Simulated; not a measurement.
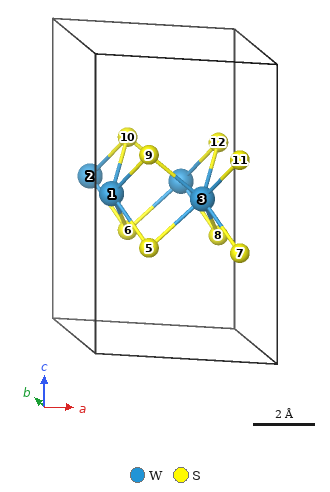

**Figure 1.** The structure as given in the input (ball-and-stick view of the cell of the calculation, with the vacuum cut short, seen slightly off an axis; atoms are numbered from 1 in the order of the input). Near neighbours in the crystal (not all of them lie inside the picture): W has 6 S at 2.41 Å; S has 3 W at 2.41 Å.

## WS$_{2}$: single-point calculation

WS$_{2}$ (12 atoms in the cell), computed with DFT PBE+D3(BJ), scalar-relativistic, plane waves, PAW, no spin polarisation.

The structure derives from a Materials Project entry. It belongs to a series of runs on one base structure; here: the host in the larger cell, on the changed cell's mesh. Figures and captions count atoms from 1; the log counts them from 0 in places.

Input file
```yaml
crystal:
  lattice:
    - [6.3194334067, 0.0, 0.0]
    - [-3.1597167033, 5.4727898677, 0.0]
    - [0.0, 0.0, 16.9394647147]
  atoms:
    - { symbol: W, position: [0.1666666667, 0.3333333333, 0.0] }
    - { symbol: W, position: [0.1666666667, 0.8333333333, 0.0] }
    - { symbol: W, position: [0.6666666667, 0.3333333333, 0.0] }
    - { symbol: W, position: [0.6666666667, 0.8333333333, 0.0] }
    - { symbol: S, position: [0.3333333333, 0.1666666667, 0.9069626067] }
    - { symbol: S, position: [0.3333333333, 0.6666666667, 0.9069626067] }
    - { symbol: S, position: [0.8333333333, 0.1666666667, 0.9069626067] }
    - { symbol: S, position: [0.8333333333, 0.6666666667, 0.9069626067] }
    - { symbol: S, position: [0.3333333333, 0.1666666667, 0.0930373933] }
    - { symbol: S, position: [0.3333333333, 0.6666666667, 0.0930373933] }
    - { symbol: S, position: [0.8333333333, 0.1666666667, 0.0930373933] }
    - { symbol: S, position: [0.8333333333, 0.6666666667, 0.0930373933] }
basis:
  ecutwfc: 420
kpoints:
  mp_grid: { grid: [6, 6, 4] }
hamiltonian:
  xc: pbe
  dispersion: d3bj
scf:
  occupations: { method: gaussian, width: 0.1 }
output:
  forces: true
  stress: true
  eigenvalues: true
```

Command:
```bash
dft run input.yaml --threads 2 --pin off --max-ram 5120MiB --backend cpu --events-out ev --progress --plain --runs-dir out
```

What the program printed
```
Engine: dft, aarch64-unknown-linux-gnu
Pseudopotentials: kind: paw
Pseudopotential: W, paw, valence charge 14, recommended cutoff 420 eV (normal), W.paw
Pseudopotential: S, paw, valence charge 6, recommended cutoff 420 eV (normal), S.paw
Functional definition: PBE
  parameter kappa = 0.804
  parameter beta = 0.06672455060314922
  exchange = pbe_x(kappa = kappa, mu = beta*pi^2/3)
  correlation = pbe_c(beta = beta)
Crystal: 12 atoms, lattice volume = 585.850 Å³
Basis set: ecut = 420 eV, 11505 PW (Γ), exchange–correlation on 90×90×240 points (8 copies of the dense FFT grid, shifted against one another)
Bands: 64, of which v1, the nominal top of the filled ones, is band 52 counted from 1 (51 counted from 0)
Symmetry: 48 space group operations
Space group: P-6m2 (ITA 187), of the structure as read, at distance tolerance 8.4e-5 Å
k-points: 21 of 144 (time reversal used)
Non-local potential: W, projectors of the file, l = 0: 3, l = 1: 2, l = 2: 2, l = 3: 1
Non-local potential: S, projectors of the file, l = 0: 2, l = 1: 2, l = 2: 2
PAW form: soft (Blöchl's): semilocal exchange-correlation on the pseudo side does not see the compensation charge
PAW one-centre angular grid: W, 590 points (default); XC on 64 Gauss nodes
PAW one-centre angular grid: S, 110 points (default); XC on 64 Gauss nodes
Initial density: superposition of atomic densities (neutral atoms: chi_scale 0, normalization atom), corrected by the library's trained network
Initial wavefunctions: pseudopotential atomic-orbital guess
Functional: x = pbe(κ = 0.804, μ = 0.2195149727645171), c = pbe(β = 0.06672455060314922)
SCF iter   1: F=—  HF=-48769.425466 eV  |F-HF|=—  |Δ(HF+E_count)|=         —  Δρ=3.53e-3  dr2=9.41e-2  ethr=1.77e-3  ⟨swp⟩=8.1  Hψ=6651  notcnv=0
preconditioner: auto → Resta (q_TF=auto, 2.045 Å⁻¹)  ε∞=3.4  [insulator: Δε(μ)=1.921 eV  Ē_g=8.333 eV  σ=0.100 eV  W_gap=1.00  n_scr=82 (ndim 8)  ℏωp=13.0 eV  f_vac=0.608  D(μ)=0.00/eV (n_scr^D=0)  ε∞_Penn≈3.4  vacuum switching on, ρ_ref=5.0e-3 e/Å³]
SCF iter   2: F=—  HF=-48769.436085 eV  |F-HF|=—  |Δ(HF+E_count)|=   1.06e-2  Δρ=1.98e-3  dr2=2.24e-2  ethr=9.05e-5  ⟨swp⟩=2.3  Hψ=2228  notcnv=0  defer=16
SCF iter   3: F=—  HF=-48769.440270 eV  |F-HF|=—  |Δ(HF+E_count)|=   4.18e-3  Δρ=1.14e-3  dr2=3.79e-3  ethr=2.16e-5  ⟨swp⟩=2.0  Hψ=1820  notcnv=0  defer=3
automatic band count: iteration 3 solves 62 bands in place of 64: the levels show a gap, and the empty bands left out lie too high to hold charge; the band table lists the bands solved (type scf.n_extra_bands for more)
SCF iter   4: F=—  HF=-48769.445497 eV  |F-HF|=—  |Δ(HF+E_count)|=   5.23e-3  Δρ=2.39e-4  dr2=2.29e-4  ethr=3.65e-6  ⟨swp⟩=2.0  Hψ=1957  notcnv=0  defer=3
SCF iter   5: F=—  HF=-48769.445707 eV  |F-HF|=—  |Δ(HF+E_count)|=   2.10e-4  Δρ=3.23e-5  dr2=1.57e-5  ethr=2.21e-7  ⟨swp⟩=2.2  Hψ=2258  notcnv=0  defer=3
SCF iter   6: F=—  HF=-48769.445639 eV  |F-HF|=—  |Δ(HF+E_count)|=   6.80e-5  Δρ=5.44e-6  dr2=2.99e-7  ethr=1.51e-8  ⟨swp⟩=2.2  Hψ=2129  notcnv=0  defer=3
SCF iter   7: F=-48769.445639 eV  HF=-48769.445639 eV  |F-HF|=3.03e-9  |Δ(HF+E_count)|=   2.98e-8  Δρ=8.19e-7  dr2=1.07e-8  ethr=9.62e-11  ⟨swp⟩=12.9  Hψ=6948  notcnv=0
SCF 1 converged in 7 iterations: F = -48769.445639 eV  dr2 = 1.07e-8
  greatest PAW one-centre occupation: 1.000 electrons in one spin orbital (limit 2), on the W atom at site 3 (counted from 0), in its partial waves of l = 0
SCF converged after 7 iterations
Free energy (F): -48769.445639 eV
Harris-Foulkes:  -48769.445639 eV  (|F-HF|=3.03e-9)
Internal energy: -48769.445639 eV  (E = F + TS)
E sigma→0 (E₀):  -48769.445639 eV
Fermi energy:    1.370816 eV
--- Per-component energies (eV) ---
  E_band       = -1854.134580
  E_kinetic    = 2665.154612
  E_local      = -49981.431307  (includes V_loc(G=0)·N_el)
  E_nonlocal   = 229.160633
  E_hartree    = 23716.589719
  E_xc         = -1848.464717
  E_vxc        = -1659.812332  (∫ρ·V_xc dr)
  E_paw        = -39052.508775  (= ΣΔE_a)
  E_vpaw       = -540.363956  (= ΣTr[D̂ρ^β])
  E_aug_tail   = -0.000248  (compensation charges beyond the density's cutoff)
  E_ewald      = 15505.783927
  E_disp       = -3.729483  (pairwise vdW)
  E_smearing   = -0.000000  (= −TS)
  E_closure    = 0.000000  (closes the sum)
  Σ components = -48769.445639   (vs F -48769.445639, Δ=0.00e0)
--- Forces (eV/Å), atoms counted from 1 ---
  atom   1  W     -0.00000000     0.00000000    -0.00000000
  atom   2  W     -0.00000000     0.00000000     0.00000000
  atom   3  W      0.00000000     0.00000000    -0.00000000
  atom   4  W      0.00000000     0.00000000    -0.00000000
  atom   5  S     -0.00000000    -0.00000000     0.00095028
  atom   6  S     -0.00000000    -0.00000000     0.00095028
  atom   7  S     -0.00000000    -0.00000000     0.00095028
  atom   8  S     -0.00000000    -0.00000000     0.00095028
  atom   9  S      0.00000000    -0.00000000    -0.00095028
  atom  10  S     -0.00000000    -0.00000000    -0.00095028
  atom  11  S      0.00000000    -0.00000000    -0.00095028
  atom  12  S     -0.00000000    -0.00000000    -0.00095028
  max |Σ_I F_I| component: 1.09e-16 eV/Å
--- Stress (GPa, compression-positive) ---
       -0.015259      -0.000000      -0.000000
       -0.000000      -0.015259       0.000000
       -0.000000       0.000000      -0.017007
  P = ⅓ Tr σ = -0.0158 GPa (-0.158 kbar)
--- Band table (eV; the first three rows and the last of 21) ---
  k-point 0: bands = ["-73.5188", "-73.5002", "-73.5002", "-73.5002", "-37.9935", "-37.9935", "-37.9935", "-37.8134", "-37.7465", "-37.7465", "-37.7465", "-37.7204", "-37.7204", "-37.7204", "-37.6359", "-37.6359", "-14.4174", "-12.7841", "-12.2283", "-12.2283", "-12.2283", "-12.0027", "-12.0027", "-12.0027", "-6.1309", "-6.1309", "-6.1309", "-6.0079", "-4.8019", "-4.8019", "-4.8019", "-4.0428", "-4.0428", "-4.0428", "-2.9871", "-2.9871", "-2.9871", "-2.4034", "-2.4034", "-1.7809", "-1.7793", "-1.7793", "-1.7793", "-1.1560", "-1.1560", "-0.8020", "-0.8020", "-0.8020", "-0.5362", "-0.5362", "-0.5362", "0.2799", "3.3503", "3.3503", "3.3608", "3.3608", "3.3608", "3.4824", "3.4824", "3.7782", "3.7782", "3.7782"]
  k-point 1: bands = ["-73.5188", "-73.5002", "-73.5002", "-73.5002", "-37.9935", "-37.9935", "-37.9935", "-37.8133", "-37.7465", "-37.7465", "-37.7465", "-37.7204", "-37.7204", "-37.7204", "-37.6359", "-37.6359", "-14.4174", "-12.7841", "-12.2283", "-12.2283", "-12.2283", "-12.0027", "-12.0027", "-12.0027", "-6.1309", "-6.1309", "-6.1309", "-6.0079", "-4.8019", "-4.8019", "-4.8019", "-4.0428", "-4.0428", "-4.0428", "-2.9871", "-2.9871", "-2.9871", "-2.4034", "-2.4034", "-1.7809", "-1.7793", "-1.7793", "-1.7793", "-1.1560", "-1.1560", "-0.8020", "-0.8020", "-0.8020", "-0.5362", "-0.5362", "-0.5362", "0.2799", "3.3503", "3.3503", "3.3608", "3.3608", "3.3608", "3.4824", "3.4824", "3.7782", "3.7782", "3.7782"]
  k-point 2: bands = ["-73.5188", "-73.5002", "-73.5002", "-73.5002", "-37.9935", "-37.9935", "-37.9935", "-37.8133", "-37.7465", "-37.7465", "-37.7465", "-37.7204", "-37.7204", "-37.7204", "-37.6359", "-37.6359", "-14.4174", "-12.7841", "-12.2283", "-12.2283", "-12.2283", "-12.0027", "-12.0027", "-12.0027", "-6.1309", "-6.1309", "-6.1309", "-6.0079", "-4.8019", "-4.8019", "-4.8019", "-4.0428", "-4.0428", "-4.0428", "-2.9871", "-2.9871", "-2.9871", "-2.4034", "-2.4034", "-1.7809", "-1.7793", "-1.7793", "-1.7793", "-1.1560", "-1.1560", "-0.8020", "-0.8020", "-0.8020", "-0.5362", "-0.5362", "-0.5362", "0.2799", "3.3503", "3.3503", "3.3608", "3.3608", "3.3608", "3.4824", "3.4824", "3.7782", "3.7782", "3.7782"]
  k-point 20: bands = ["-73.5072", "-73.5072", "-73.5072", "-73.4979", "-37.9032", "-37.8684", "-37.8451", "-37.8451", "-37.8451", "-37.7717", "-37.7717", "-37.7717", "-37.7382", "-37.7062", "-37.7062", "-37.7062", "-13.1980", "-13.1980", "-13.1980", "-12.3298", "-12.3298", "-12.3298", "-11.8999", "-11.8282", "-5.4117", "-4.9879", "-4.9363", "-4.9363", "-4.9363", "-4.2039", "-4.2039", "-4.2039", "-4.1153", "-3.5760", "-3.5760", "-3.5760", "-3.4837", "-3.0623", "-3.0623", "-3.0623", "-2.8757", "-2.0169", "-1.8381", "-1.8381", "-1.8381", "-0.9706", "-0.9706", "-0.9706", "-0.4662", "-0.4662", "-0.4662", "0.4114", "2.3302", "2.4078", "2.4078", "2.4078", "3.2440", "3.2440", "3.2440", "3.4313", "3.4313", "3.4313"]
```

Summary

| quantity | value |
| --- | --- |
| outcome | converged |
| space group (tolerance 0.01 Å) | P-6m2 (187) |
| electrons treated | 104 |
| free energy | −48769.4456 eV |
| Fermi energy | 1.371 eV |
| gap on the k-point mesh | 1.92 eV |
| pressure | −0.02 GPa |
| largest force (length of the vector) | 0.001 eV/Å |
| hardware | 2 threads of Arm Neoverse V1, 24 GiB of memory available, shared host |
| wall time | 28 s (CPU time 56 s) |
| peak memory | 1 GiB |

Spin–orbit coupling is left out, which matters for W.
